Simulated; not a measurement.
# Counting the atoms in a cell of Li₂Ga

Li₂Ga, orthorhombic, space group Cmcm (No. 63); a = 4.469 Å, b = 9.358 Å and c = 4.296 Å. Cell and atoms were relaxed with PBEsol.

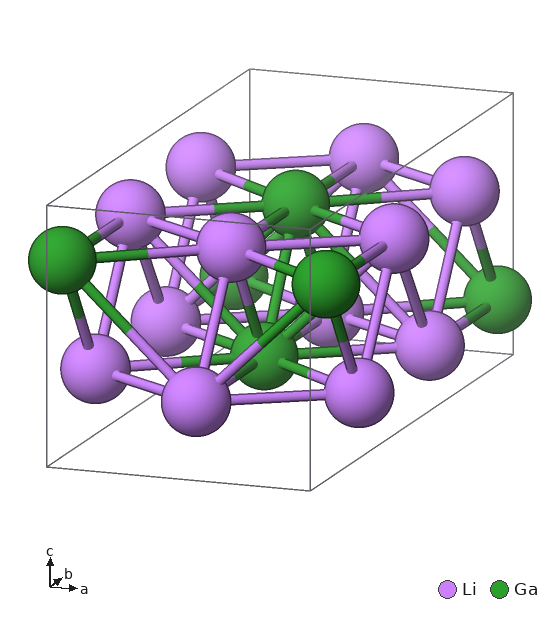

The picture shows more atoms than one cell owns: a corner is shared by eight cells, an edge by four and a face by two. That gives:

```
element      place  drawn  share of each  atoms
     Li  on a face      8            1/2      4
     Li     inside      4              1      4
     Ga  on a face      4            1/2      2
     Ga     inside      2              1      2
```

So the cell holds 8 Li and 4 Ga, which is four formula units of Li₂Ga.

Its volume is 179.66 Å³ and the atoms in it weigh 334.41 u, so the density is 334.41 × 1.6605 / 179.66 = 3.09 g/cm³.

The run says nothing on whether this crystal structure is the stable one.

Run time: 70 s on 1 thread of Arm Neoverse V1, shared host (cell relaxation, PBEsol, Li2Ga, 6 atoms, k-mesh 10×10×9, cutoff 420 eV).
